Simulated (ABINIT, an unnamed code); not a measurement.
**Quasiparticle gap of HgS (P3_221) in ABINIT**

Aim: the G0W0 gap of HgS (P3_221) on PBE, step by step.

Program: ABINIT 10.8.3. Level of theory: PBE and many-body steps on it, plane waves. Results are calculated unless marked as measured.

## 1. The structure

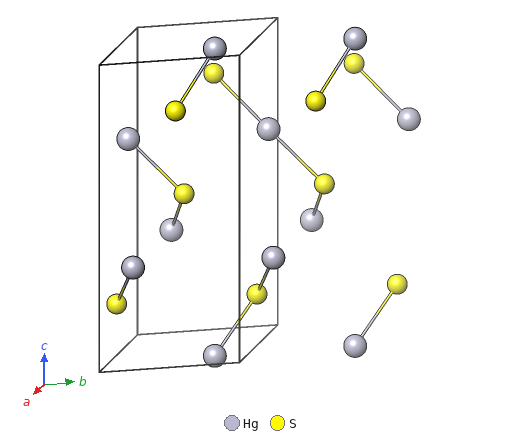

The cell as given, slightly off an axis (mercury light grey, sulfur yellow). 1×2×1 cells are drawn. Some periodic images of atoms are drawn too.

The cell and positions are those that the Materials Project relaxed with its own functionals (PBE, PBE+U or r2SCAN), kept fixed. Spin-orbit coupling is left out unless a step names it.

## 2. Ground state

This step: ABINIT 10.8.3; DFT, PBE, plane waves, norm-conserving pseudopotentials.

The ground-state density comes first.

The input, run.abi:

```
acell 3*1.0 Angstrom
rprim 
  4.430708136521 0.000000000020 0.000000000000
  -2.215354068278 3.837105802972 0.000000000000
  0.000000000000 0.000000000000 9.745591000000
ntypat 2
znucl 80 16
natom 6
typat 1 1 1 2 2 2
xred 
  0.241550000000 -0.000000000000 0.666666666667
  0.758450000000 0.758450000000 -0.000000000000
  0.000000000000 0.241550000000 0.333333333333
  0.543488000000 -0.000000000000 0.166666666667
  0.456512000000 0.456512000000 0.500000000000
  0.000000000000 0.543488000000 0.833333333333
pp_dirpath "pseudos"
pseudos "Hg.upf, S.upf"
ecut 29
ngkpt 3 3 2
nshiftk 1
shiftk 0 0 0
kptopt 1
chksymbreak 0
nband 46
occopt 1
tolvrs 1e-08
nstep 60
prtwf 0
optforces 0
optstress 0
indata_prefix "in"
outdata_prefix "out"
tmpdata_prefix "tmp"
```

The run is started by

```sh
$ OMP_NUM_THREADS=1 mpirun -n 6 abinit run.abi > log
```

Numbers of over 12 decimals in the logs are rounded to 6 here.

Log:

```text
.Version 10.8.3 of ABINIT. v10.8.2 released Aug 2026.

 Symmetries : space group P3_2 2 1 (#154); Bravais hP (primitive hexag.)
================================================================================
 Values of the parameters that define the memory need of the present run
     intxc =       0    ionmov =       0      iscf =       7    lmnmax =       7
     lnmax =       7     mgfft =      90  mpssoang =       4    mqgrid =    4465
     natom =       6  nloc_mem =       1    nspden =       1   nspinor =       1
    nsppol =       1      nsym =       6    n1xccc =    2501    ntypat =       2
    occopt =       1   xclevel =       2
-    mband =          46        mffmem =           1         mkmem =           1
       mpw =        8400          nfft =      182250          nkpt =           6
================================================================================
  Rough estimation (10% accuracy) of disk space for files :
================================================================================

--------------------------------------------------------------------------------
------------- Echo of variables that govern the present computation ------------
--------------------------------------------------------------------------------
 -outvars: echo values of preprocessed input variables --------
            acell      1.8897261259E+00  1.8897261259E+00  1.8897261259E+00 Bohr

      chksymbreak           0
             ecut      2.90000000E+01 Hartree
-          fftalg         312

              ixc     -101130
              kpt      0.00000000E+00  0.00000000E+00  0.00000000E+00
                       3.33333333E-01  0.00000000E+00  0.00000000E+00
                       3.33333333E-01  3.33333333E-01  0.00000000E+00
                       0.00000000E+00  0.00000000E+00  5.00000000E-01
                       3.33333333E-01  0.00000000E+00  5.00000000E-01
                       3.33333333E-01  3.33333333E-01  5.00000000E-01
         kptrlatt        3    0    0      0    3    0      0    0    2
          kptrlen      2.51184748E+01
P           mkmem           1
            natom           6
            nband          46
            ngfft          45      45      90
             nkpt           6
            nstep          60
             nsym           6
           ntypat           2
              occ      2.000000  2.000000  2.000000  2.000000  2.000000  2.000000
                       2.000000  2.000000  2.000000  2.000000  2.000000  2.000000
                       2.000000  2.000000  2.000000  2.000000  2.000000  2.000000
                       2.000000  2.000000  2.000000  2.000000  2.000000  2.000000
                       2.000000  2.000000  2.000000  2.000000  2.000000  2.000000
                       2.000000  2.000000  2.000000  2.000000  2.000000  2.000000
                       2.000000  2.000000  2.000000  0.000000  0.000000  0.000000
                       0.000000  0.000000  0.000000  0.000000
        optforces           0
        optstress           0
            prtwf           0
            rprim      4.4307081365E+00  2.0000000000E-11  0.0000000000E+00
                      -2.2153540683E+00  3.8371058030E+00  0.0000000000E+00
                       0.0000000000E+00  0.0000000000E+00  9.7455910000E+00
          spgroup         154

           tolvrs      1.00000000E-08

             xred      2.4155000000E-01  1.2023965829E-28  6.6666666667E-01
                       7.5845000000E-01  7.5845000000E-01  0.0000000000E+00
                      -4.5289917310E-18  2.4155000000E-01  3.3333333333E-01
                       5.4348800000E-01  1.2024017187E-28  1.6666666667E-01
[...]
znucl       80.00000   16.00000

================================================================================

 chkinp: Checking input parameters for consistency.

================================================================================
== DATASET  1 ==================================================================
-   mpi_nproc: 6, omp_nthreads: 1 (-1 if OMP is not activated)

--- !DatasetInfo
iteration_state: {dtset: 1, }
dimensions: {natom: 6, nkpt: 6, mband: 46, nsppol: 1, nspinor: 1, nspden: 1, mpw: 8400, }
cutoff_energies: {ecut:  29.0, pawecutdg:  -1.0, }
electrons: {nelect:   7.80000000E+01, charge:   0.00000000E+00, occopt:   1.00000000E+00, tsmear:   1.00000000E-02, }

 Real(R)+Recip(G) space primitive vectors, cartesian coordinates (Bohr,Bohr^-1):
 R(1)=  8.3728249  0.0000000  0.0000000  G(1)=  0.1194340  0.0689553  0.0000000
 R(2)= -4.1864125  7.2510791  0.0000000  G(2)=  0.0000000  0.1379105  0.0000000
 R(3)=  0.0000000  0.0000000 18.4164979  G(3)=  0.0000000  0.0000000  0.0542991
 Unit cell volume ucvol=  1.1181027E+03 bohr^3
 Angles (23,13,12)=  9.00000000E+01  9.00000000E+01  1.20000000E+02 degrees

 getcut: wavevector=  0.0000  0.0000  0.0000  ngfft=  45  45  90
         ecut(hartree)=     29.000   => boxcut(ratio)=   2.01591

--- Pseudopotential description ------------------------------------------------
- Hg Generated using ONCVPSP code by D. R. Hamann
- 80.00000  20.00000  171031                  znucl, zion, pspdat
12 -101130 3 -1 1262                          pspcod,pspxc,lmax,lloc,mmax
     nproj     2     2     2     1
  pspatm : epsatm=   30.47472117
         --- l  ekb(1:nproj) -->
[...]
3    0.937191
 pspatm: atomic psp has been read  and splines computed

- S Generated using ONCVPSP code by D. R. Hamann
- 16.00000   6.00000  171031                  znucl, zion, pspdat
12 -101130 2 -1 1146                          pspcod,pspxc,lmax,lloc,mmax
     nproj     2     2     2     0
  pspatm : epsatm=    9.01821529
         --- l  ekb(1:nproj) -->
[...]
pspatm: atomic psp has been read  and splines computed

   9.24134713E+03                                ecore*ucvol(ha*bohr**3)
--------------------------------------------------------------------------------

_setup2: Arith. and geom. avg. npw (full set) are    8337.944    8337.909

================================================================================

--- !BeginCycle
iteration_state: {dtset: 1, }
solver: {iscf: 7, nstep: 60, nline: 4, wfoptalg: 0, }
tolerances: {tolvrs: 1.00E-08, }

     iter   Etot(hartree)      deltaE(h)  residm     vres2
 ETOT  1  -531.64684005604    -5.316E+02 1.230E-01 1.479E+03
 ETOT  2  -532.79740045519    -1.151E+00 1.733E-02 1.008E+03
 ETOT  3  -532.99721888273    -1.998E-01 8.032E-03 1.945E+01
 ETOT  4  -533.00019795229    -2.979E-03 9.369E-04 3.019E+00
 ETOT  5  -533.00070145839    -5.035E-04 7.487E-04 1.527E-01
 ETOT  6  -533.00073575441    -3.430E-05 9.952E-05 2.547E-03
 ETOT  7  -533.00073584677    -9.236E-08 6.948E-05 4.302E-04
 ETOT  8  -533.00073590940    -6.263E-08 1.337E-05 1.368E-05
 ETOT  9  -533.00073591158    -2.177E-09 1.072E-05 2.370E-07
 ETOT 10  -533.00073591163    -5.423E-11 6.136E-06 1.691E-08
 ETOT 11  -533.00073591163     2.387E-12 9.731E-06 9.692E-10

 At SCF step   11       vres2   =  9.69E-10 < tolvrs=  1.00E-08 =>converged.

--- !ResultsGS
iteration_state: {dtset: 1, }
comment   : Summary of ground state results
lattice_vectors:
- [  8.3728249,   0.0000000,   0.0000000, ]
- [ -4.1864125,   7.2510791,   0.0000000, ]
- [  0.0000000,   0.0000000,  18.4164979, ]
lattice_lengths: [   8.37282,    8.37282,   18.41650, ]
lattice_angles: [ 90.000,  90.000, 120.000, ] # degrees, (23, 13, 12)
lattice_volume:   1.1181027E+03
convergence: {deltae:  2.387E-12, res2:  9.692E-10, residm:  9.731E-06, diffor:  0.000E+00, }
etotal    :  -5.33000736E+02
entropy   :   0.00000000E+00
fermie    :   1.33380578E-01
cartesian_stress_tensor: null
pressure_GPa: null
xred      :
- [  2.4155E-01,   1.2024E-28,   6.6667E-01, Hg]
- [  7.5845E-01,   7.5845E-01,   0.0000E+00, Hg]
- [ -4.5290E-18,   2.4155E-01,   3.3333E-01, Hg]
- [  5.4349E-01,   1.2024E-28,   1.6667E-01,  S]
- [  4.5651E-01,   4.5651E-01,   5.0000E-01,  S]
- [ -4.5290E-18,   5.4349E-01,   8.3333E-01,  S]
cartesian_forces: null
force_length_stats: {min: null, max: null, mean: null, }

 Integrated electronic density in atomic spheres:
 ------------------------------------------------
 Atom  Sphere_radius  Integrated_density
[...]
================================================================================

 ----iterations are completed or convergence reached----

 Mean square residual over all n,k,spin=   44.667E-09; max=  97.314E-07
 reduced coordinates (array xred) for    6 atoms
[...]
0.758450000000      0.758450000000      0.000000000000
      -0.000000000000      0.241550000000      0.333333333333
       0.543488000000      0.000000000000      0.166666666667
       0.456512000000      0.456512000000      0.500000000000
      -0.000000000000      0.543488000000      0.833333333333
 rms dE/dt=  0.0000E+00; max dE/dt=  0.0000E+00; dE/dt below (all hartree)
    1       0.000000000000      0.000000000000      0.000000000000
    2       0.000000000000      0.000000000000      0.000000000000
    3       0.000000000000      0.000000000000      0.000000000000
    4       0.000000000000      0.000000000000      0.000000000000
    5       0.000000000000      0.000000000000      0.000000000000
    6       0.000000000000      0.000000000000      0.000000000000

 cartesian coordinates (angstrom) at end:
    1      1.070238     4.83e-12     6.497061
    2      1.680235     2.910253     0.000000
    3     -0.535119     0.926853     3.248530
    4      2.408037     1.087e-11     1.624265
    5      1.011336     1.751685     4.872795
    6     -1.204018     2.085421     8.121326
 length scales=  1.889726125908  1.889726125908  1.889726125908 bohr
              =  1.000000000000  1.000000000000  1.000000000000 angstroms
 prteigrs : about to open file out_EIG
 Fermi (or HOMO) energy (hartree) =   0.13338   Average Vxc (hartree)=  -0.34040
 Eigenvalues (hartree) for nkpt=   6  k points:
 kpt#   1, nband= 46, wtk=  0.05556, kpt=  0.0000  0.0000  0.0000 (reduced coord)
  -4.06236   -4.06236   -4.06236   -2.16758   -2.16758   -2.16754   -2.16131   -2.16130
  -2.16130   -2.16087   -2.16087   -2.16085   -0.33025   -0.29927   -0.29927   -0.11756
  -0.11756   -0.09979   -0.09798   -0.09798   -0.09010   -0.08510   -0.08214   -0.08214
  -0.07492   -0.07492   -0.07365   -0.07365   -0.07070   -0.07037    0.00040    0.00040
   0.07221    0.07577    0.08867    0.08867    0.12972    0.13294    0.13294    0.19519
   0.25973    0.25973    0.30483    0.30483    0.33694    0.37306
 prteigrs : prtvol=0 or 1, do not print more k-points.

--- !EnergyTerms
iteration_state     : {dtset: 1, }
comment             : Components of total free energy in Hartree
kinetic             :  1.54166549787644E+02
hartree             :  1.63515792378123E+02
xc                  : -9.22050825864933E+01
Ewald energy        : -2.88702031799302E+02
psp_core            :  8.26520412333267E+00
local_psp           : -5.01027696913098E+02
non_local_psp       :  2.29865290981639E+01
total_energy        : -5.33000735911630E+02
total_energy_eV     : -1.45036888942835E+04
band_energy         : -6.65578833064325E+01

== END DATASET(S) ==============================================================
================================================================================

 -outvars: echo values of variables after computation  --------
           etotal     -5.3300073591E+02
            nband          46
             nkpt           6
          spgroup         154
 [... the other variables as echoed above ...]

 Calculation completed.
```

The job ended after 33 s (6 MPI ranks of Intel Xeon Platinum 8223CL at 3.00GHz (Skylake/Cascade Lake), shared host; peak memory 0.73 GiB).

Numbers from this step:

```yaml
total_energy: -14503.6889 eV
gap: 1.682 eV
k_of_the_valence_top: 0, 0, 0.5
k_of_the_conduction_bottom: 0, 0, 0
least_direct_gap: 1.694 eV
```

The gap is indirect, with the least direct gap 0.012 eV higher.

(Part 1 of 3 ends here.)

[Paths, hosts, dates, memory and timing lines, banners, echoed tables and standing remarks are left out of the program output.]

[Logs are printed without paths, hosts, clocks, repeated set-up lines and the standing remarks that a program may print on its own settings, such as how far it seeks lower states.]

[Runs of the session that timed out or met a known fault of the program may be left out.]

[Hosts, paths, dates, database ids (printed as entryN), source tags and the programs' standing remarks are cut or masked in the printed files.]

[G0W0 gaps are taken among the corrected bands and points alone; a level outside them can change the order at an edge.]

[Where the unnamed code stands beside ABINIT at settings called matched, ABINIT's density can come from a denser mesh and the files from another edition; pairs whose starting gaps differed by over 0.03 eV were left out, so agreement reads better than it is.]
